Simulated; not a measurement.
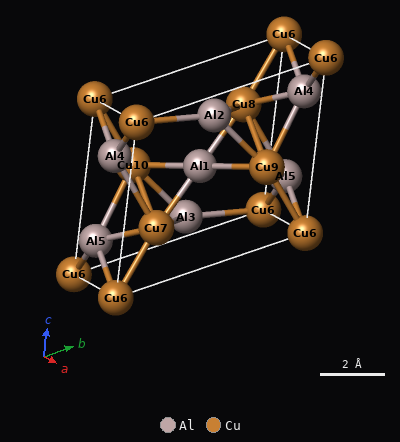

Figure 1. The structure (ball-and-stick view of the cell of the calculation, seen slightly off an axis; atoms are numbered from 1 in the order of the input). An atom can appear more than once, as a periodic image.

**What a change does: single-point calculation on AlCu**

System: AlCu (P-1, 10 atoms in the cell).
Method of run A: DFT PBEsol, scalar-relativistic, plane waves, PAW, no spin polarisation.

The structure derives from a Materials Project entry. Text and figures count atoms from 1; the logs count them from 0 in places.

## The input, run A
```yaml
crystal:
  lattice:
    - [4.0557218394, 0.0, 0.0]
    - [2.0103045806, 5.9866617049, 0.0]
    - [2.0213045388, 2.0893196188, 5.616871013]
  atoms:
    - { symbol: Al, position: [0.5, 0.5, 0.5] }
    - { symbol: Al, position: [0.84514971, 0.46048356, 0.84957741] }
    - { symbol: Al, position: [0.15485029, 0.53951644, 0.15042259] }
    - { symbol: Al, position: [0.62316791, 0.99377092, 0.76059171] }
    - { symbol: Al, position: [0.37683209, 0.00622908, 0.23940829] }
    - { symbol: Cu, position: [0.0, 0.0, 0.0] }
    - { symbol: Cu, position: [0.73969721, 0.24150696, 0.27583163] }
    - { symbol: Cu, position: [0.26030279, 0.75849304, 0.72416837] }
    - { symbol: Cu, position: [0.89095358, 0.77254544, 0.44562536] }
    - { symbol: Cu, position: [0.10904642, 0.22745456, 0.55437464] }
basis:
  ecutwfc: 420
kpoints:
  mp_grid: { grid: [6, 4, 4] }
hamiltonian:
  xc: pbesol
scf:
  occupations: { method: gaussian, width: 0.1 }
output:
  forces: true
  stress: true
  eigenvalues: true
```

Command:
```bash
dft run input.yaml --threads 2 --pin off --max-ram 5120MiB --backend cpu --events-out ev --progress --plain --runs-dir out
```

Hardware: 2 threads of Arm Neoverse V2, 24 GiB of memory available, shared host.

## Output, shortened to warnings, some set-up lines, iterations and results (run A)
```
Basis set: ecut = 420 eV, 2685 PW (Γ), exchange–correlation on 60×90×90 points (8 copies of the dense FFT grid, shifted against one another)
Symmetry: 2 space group operations
k-points: 52 of 96
Initial density: superposition of atomic densities (neutral atoms: chi_scale 0, normalization atom), corrected by the library's trained network
[...]
SCF iter   1: F=—  HF=-35568.901262 eV  |F-HF|=—  |Δ(HF+E_count)|=         —  Δρ=1.09e-2  dr2=8.71e-2  ethr=1.77e-3  ⟨swp⟩=6.7  Hψ=13691  notcnv=0  defer=45
SCF iter   2: F=—  HF=-35568.882413 eV  |F-HF|=—  |Δ(HF+E_count)|=   1.88e-2  Δρ=1.33e-3  dr2=2.40e-3  ethr=7.92e-5  ⟨swp⟩=2.0  Hψ=5864  notcnv=0  defer=191
SCF iter   3: F=—  HF=-35568.881376 eV  |F-HF|=—  |Δ(HF+E_count)|=   1.04e-3  Δρ=1.33e-3  dr2=1.99e-3  ethr=2.18e-6  ⟨swp⟩=2.1  Hψ=4874  notcnv=0  defer=191
SCF iter   4: F=—  HF=-35568.880949 eV  |F-HF|=—  |Δ(HF+E_count)|=   4.27e-4  Δρ=4.47e-4  dr2=3.04e-4  ethr=1.81e-6  ⟨swp⟩=1.6  Hψ=4120  notcnv=0  defer=191
SCF iter   5: F=—  HF=-35568.880888 eV  |F-HF|=—  |Δ(HF+E_count)|=   6.06e-5  Δρ=2.73e-4  dr2=8.87e-5  ethr=2.77e-7  ⟨swp⟩=2.0  Hψ=4727  notcnv=0  defer=191
SCF iter   6: F=—  HF=-35568.880865 eV  |F-HF|=—  |Δ(HF+E_count)|=   2.35e-5  Δρ=8.33e-5  dr2=7.93e-6  ethr=8.06e-8  ⟨swp⟩=2.0  Hψ=5868  notcnv=0  defer=191
SCF iter   7: F=—  HF=-35568.880864 eV  |F-HF|=—  |Δ(HF+E_count)|=   6.59e-7  Δρ=2.42e-5  dr2=1.47e-6  ethr=7.21e-9  ⟨swp⟩=2.0  Hψ=5270  notcnv=0  defer=191
SCF iter   8: F=—  HF=-35568.880864 eV  |F-HF|=—  |Δ(HF+E_count)|=   1.44e-7  Δρ=7.34e-6  dr2=1.67e-7  ethr=1.33e-9  ⟨swp⟩=2.0  Hψ=4886  notcnv=0  defer=191
SCF iter   9: F=-35568.880864 eV  HF=-35568.880864 eV  |F-HF|=5.98e-9  |Δ(HF+E_count)|=   2.81e-8  Δρ=1.74e-6  dr2=5.75e-9  ethr=9.09e-11  ⟨swp⟩=9.4  Hψ=13480  notcnv=0
SCF 1 converged in 9 iterations: F = -35568.880864 eV  dr2 = 5.75e-9
SCF converged after 9 iterations
Free energy (F): -35568.880864 eV
Harris-Foulkes:  -35568.880864 eV  (|F-HF|=5.98e-9)
Internal energy: -35568.869107 eV  (E = F + TS)
E sigma→0 (E₀):  -35568.874985 eV
Entropy (-TS):   -0.011757 eV (-1.176 meV/atom)
Fermi energy:    12.250326 eV
--- Per-component energies (eV) ---
  E_band       = -2210.932236
  E_kinetic    = 1621.238613
  E_local      = -28124.297190  (includes V_loc(G=0)·N_el)
  E_nonlocal   = 1988.710278
  E_hartree    = 12635.088896
  E_xc         = -648.927693
  E_vxc        = -731.808314  (∫ρ·V_xc dr)
  E_paw        = -10388.679693  (= ΣΔE_a)
  E_vpaw       = -2234.964874  (= ΣTr[D̂ρ^β])
  E_aug_tail   = 0.001256  (compensation charges beyond the density's cutoff)
  E_ewald      = -12653.130279
  E_core_change = 1.126706  (= ΣΔE_core)
  E_smearing   = -0.011757  (= −TS)
  E_closure    = -0.000000  (closes the sum)
  Σ components = -35568.880864   (vs F -35568.880864, Δ=0.00e0)
--- Forces (eV/Å), atoms counted from 1 ---
  atom   1  Al     0.00000000     0.00000000     0.00000000
  atom   2  Al    -0.00027193    -0.02872154     0.04179786
  atom   3  Al     0.00027193     0.02872154    -0.04179786
  atom   4  Al    -0.00475639    -0.00034965    -0.03085916
  atom   5  Al     0.00475639     0.00034965     0.03085916
  atom   6  Cu     0.00000000     0.00000000     0.00000000
  atom   7  Cu     0.02304221    -0.06350291     0.02839359
  atom   8  Cu    -0.02304221     0.06350291    -0.02839359
  atom   9  Cu     0.00268647     0.03656898    -0.01954475
  atom  10  Cu    -0.00268647    -0.03656898     0.01954475
  max |Σ_I F_I| component: 0.00e0 eV/Å
--- Stress (GPa, compression-positive) ---
       -0.238692       0.116915       0.370921
        0.116915      -0.163740      -0.136676
        0.370920      -0.136676      -0.351923
  P = ⅓ Tr σ = -0.2515 GPa (-2.515 kbar)
```

The input of run B differs as follows (lines with − go, lines with + come):
```diff
-    - [4.0557218394, 0.0, 0.0]
-    - [2.0103045806, 5.9866617049, 0.0]
-    - [2.0213045388, 2.0893196188, 5.616871013]
+    - [4.0797866478, 0.0062217417, 0.0029113407]
+    - [2.0314101379, 6.0123738209, -0.0016628899]
+    - [2.0405394576, 2.0973973395, 5.6419440948]
-    - { symbol: Al, position: [0.84514971, 0.46048356, 0.84957741] }
-    - { symbol: Al, position: [0.15485029, 0.53951644, 0.15042259] }
-    - { symbol: Al, position: [0.62316791, 0.99377092, 0.76059171] }
-    - { symbol: Al, position: [0.37683209, 0.00622908, 0.23940829] }
+    - { symbol: Al, position: [0.844948625, 0.4596334579, 0.8503626772] }
+    - { symbol: Al, position: [0.155051375, 0.5403665421, 0.1496373228] }
+    - { symbol: Al, position: [0.6225085118, 0.9940425903, 0.7609941776] }
+    - { symbol: Al, position: [0.3774914882, 0.0059574097, 0.2390058224] }
-    - { symbol: Cu, position: [0.73969721, 0.24150696, 0.27583163] }
-    - { symbol: Cu, position: [0.26030279, 0.75849304, 0.72416837] }
-    - { symbol: Cu, position: [0.89095358, 0.77254544, 0.44562536] }
-    - { symbol: Cu, position: [0.10904642, 0.22745456, 0.55437464] }
+    - { symbol: Cu, position: [0.7417583993, 0.2394014049, 0.2769218672] }
+    - { symbol: Cu, position: [0.2582416007, 0.7605985951, 0.7230781328] }
+    - { symbol: Cu, position: [0.8905836196, 0.7728377267, 0.4463322863] }
+    - { symbol: Cu, position: [0.1094163804, 0.2271622733, 0.5536677137] }
-  mp_grid: { grid: [6, 4, 4] }
+  mp_grid: { grid: [10, 6, 6] }
+  n_extra_bands: 32
```

Predict how the results change.

With the same functional and potentials, run B lies 3.9 meV per atom lower (other lines of the input change too). The pressure goes from −0.25 to −1.99 GPa. The largest force goes from 0.073 to 0.003 eV/Å. The volume per atom goes from 13.64 to 13.83 Å³. The number of SCF iterations is the same. The irreducible k-points go from 52 to 184. The plane waves at Γ go from 2685 to 2741. On the same kind of shared host run B took about 4.2 times as long.

## Output, shortened to warnings, some set-up lines, iterations and results (run B)
```
Basis set: ecut = 420 eV, 2741 PW (Γ), exchange–correlation on 60×90×90 points (8 copies of the dense FFT grid, shifted against one another)
Symmetry: 2 space group operations
k-points: 184 of 360
Initial density: superposition of atomic densities (neutral atoms: chi_scale 0, normalization atom), corrected by the library's trained network
[...]
SCF iter   1: F=—  HF=-35568.939573 eV  |F-HF|=—  |Δ(HF+E_count)|=         —  Δρ=1.06e-2  dr2=8.33e-2  ethr=1.77e-3  ⟨swp⟩=5.1  Hψ=64110  notcnv=0  defer=2824
SCF iter   2: F=—  HF=-35568.921341 eV  |F-HF|=—  |Δ(HF+E_count)|=   1.82e-2  Δρ=1.45e-3  dr2=3.08e-3  ethr=7.57e-5  ⟨swp⟩=2.0  Hψ=24949  notcnv=0  defer=3923
SCF iter   3: F=—  HF=-35568.920602 eV  |F-HF|=—  |Δ(HF+E_count)|=   7.39e-4  Δρ=1.25e-3  dr2=2.14e-3  ethr=2.80e-6  ⟨swp⟩=2.0  Hψ=17580  notcnv=0  defer=3923
SCF iter   4: F=—  HF=-35568.920106 eV  |F-HF|=—  |Δ(HF+E_count)|=   4.95e-4  Δρ=2.45e-4  dr2=1.66e-4  ethr=1.94e-6  ⟨swp⟩=2.7  Hψ=17548  notcnv=0  defer=3923
SCF iter   5: F=—  HF=-35568.920077 eV  |F-HF|=—  |Δ(HF+E_count)|=   2.92e-5  Δρ=1.05e-4  dr2=1.90e-5  ethr=1.51e-7  ⟨swp⟩=2.1  Hψ=16556  notcnv=0  defer=3923
SCF iter   6: F=—  HF=-35568.920088 eV  |F-HF|=—  |Δ(HF+E_count)|=   1.09e-5  Δρ=7.11e-5  dr2=5.49e-6  ethr=1.73e-8  ⟨swp⟩=2.0  Hψ=17384  notcnv=0  defer=3923
SCF iter   7: F=—  HF=-35568.920087 eV  |F-HF|=—  |Δ(HF+E_count)|=   6.27e-7  Δρ=3.25e-5  dr2=1.49e-6  ethr=5.00e-9  ⟨swp⟩=2.0  Hψ=17120  notcnv=0  defer=3923
SCF iter   8: F=—  HF=-35568.920087 eV  |F-HF|=—  |Δ(HF+E_count)|=   2.36e-7  Δρ=7.86e-6  dr2=1.41e-7  ethr=1.35e-9  ⟨swp⟩=2.1  Hψ=16629  notcnv=0  defer=3923
SCF iter   9: F=-35568.920087 eV  HF=-35568.920087 eV  |F-HF|=5.72e-9  |Δ(HF+E_count)|=   3.66e-8  Δρ=1.53e-6  dr2=5.61e-9  ethr=9.09e-11  ⟨swp⟩=11.7  Hψ=84759  notcnv=0
SCF 1 converged in 9 iterations: F = -35568.920087 eV  dr2 = 5.61e-9
SCF converged after 9 iterations
Free energy (F): -35568.920087 eV
Harris-Foulkes:  -35568.920087 eV  (|F-HF|=5.72e-9)
Internal energy: -35568.910736 eV  (E = F + TS)
E sigma→0 (E₀):  -35568.915411 eV
Entropy (-TS):   -0.009351 eV (-0.935 meV/atom)
Fermi energy:    12.123999 eV
--- Per-component energies (eV) ---
  E_band       = -2228.990471
  E_kinetic    = 1619.078500
  E_local      = -28272.266304  (includes V_loc(G=0)·N_el)
  E_nonlocal   = 1989.690656
  E_hartree    = 12700.882551
  E_xc         = -647.689787
  E_vxc        = -730.194785  (∫ρ·V_xc dr)
  E_paw        = -10389.735594  (= ΣΔE_a)
  E_vpaw       = -2237.074544  (= ΣTr[D̂ρ^β])
  E_aug_tail   = 0.001251  (compensation charges beyond the density's cutoff)
  E_ewald      = -12569.998713
  E_core_change = 1.126706  (= ΣΔE_core)
  E_smearing   = -0.009351  (= −TS)
  E_closure    = -0.000000  (closes the sum)
  Σ components = -35568.920087   (vs F -35568.920087, Δ=0.00e0)
--- Forces (eV/Å), atoms counted from 1 ---
  atom   1  Al     0.00000000     0.00000000     0.00000000
  atom   2  Al    -0.00009805    -0.00004707     0.00056474
  atom   3  Al     0.00009805     0.00004707    -0.00056474
  atom   4  Al     0.00005122     0.00052348    -0.00155321
  atom   5  Al    -0.00005122    -0.00052348     0.00155321
  atom   6  Cu     0.00000000     0.00000000     0.00000000
  atom   7  Cu     0.00015389     0.00124325    -0.00260735
  atom   8  Cu    -0.00015389    -0.00124325     0.00260735
  atom   9  Cu     0.00001198     0.00177611    -0.00165808
  atom  10  Cu    -0.00001198    -0.00177611     0.00165808
  max |Σ_I F_I| component: 0.00e0 eV/Å
--- Stress (GPa, compression-positive) ---
       -1.992254       0.000055       0.000063
        0.000055      -1.993376       0.000525
        0.000063       0.000525      -1.993552
  P = ⅓ Tr σ = -1.9931 GPa (-19.931 kbar)
```

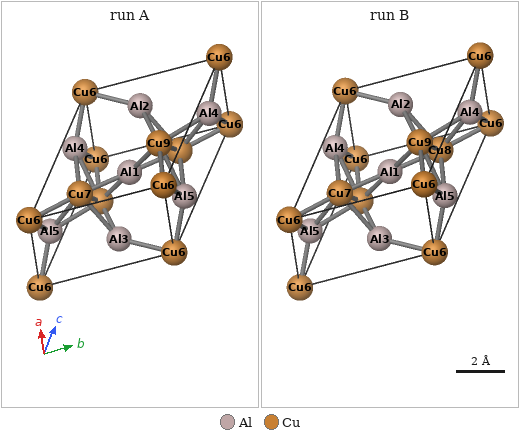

Figure 2. The two input geometries at one scale (ball-and-stick view of the cell of the calculation, seen at an oblique angle). The largest moves relative to the cell, 0.014 Å, are those of Cu atoms. Largest moves by element: Cu 0.014 Å, Al 0.006 Å. The volume changes by +1.4 %, with a 4.056 → 4.080 Å (+0.6 %), b 6.315 → 6.346 Å (+0.5 %), c 6.325 → 6.356 Å (+0.5 %), β 71.4° → 71.2°, γ 71.4° → 71.2°. Among the contacts that change: Al–Cu 2.630 → 2.656 Å, Al–Cu 2.548 → 2.567 Å, Al–Cu 2.514 → 2.531 Å, Cu–Cu 2.540 → 2.555 Å.

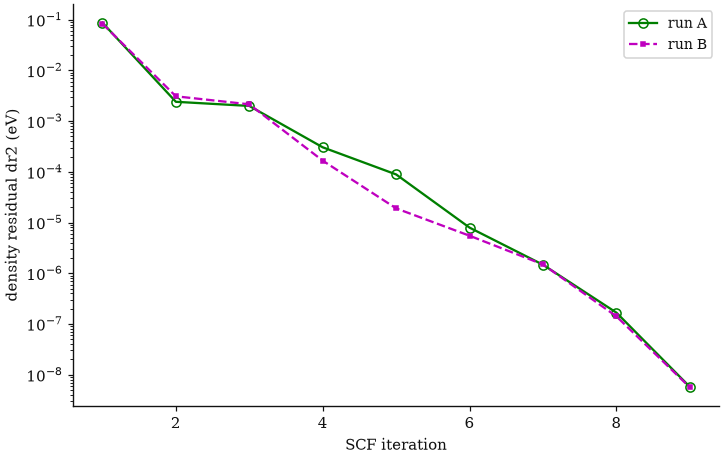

Figure 3. Convergence of the two runs: density residual dr2 against the SCF iteration. Run A takes 9 iterations in all, and run B takes 9.

## The two runs side by side

```csv
quantity,run A,run B
outcome,converged,converged
free energy per atom (eV),−3556.8881,−3556.8920
"energy per atom, smearing taken to zero (eV)",−3556.8875,−3556.8915
gap on the mesh (eV),0.00,0.00
pressure (GPa),−0.25,−1.99
volume per atom (Å³),13.64,13.83
largest force (eV/Å),0.073,0.003
SCF iterations,9,9
irreducible k-points,52,184
plane waves at Γ,2685,2741
wall time (shared host),14 s,58 s
```
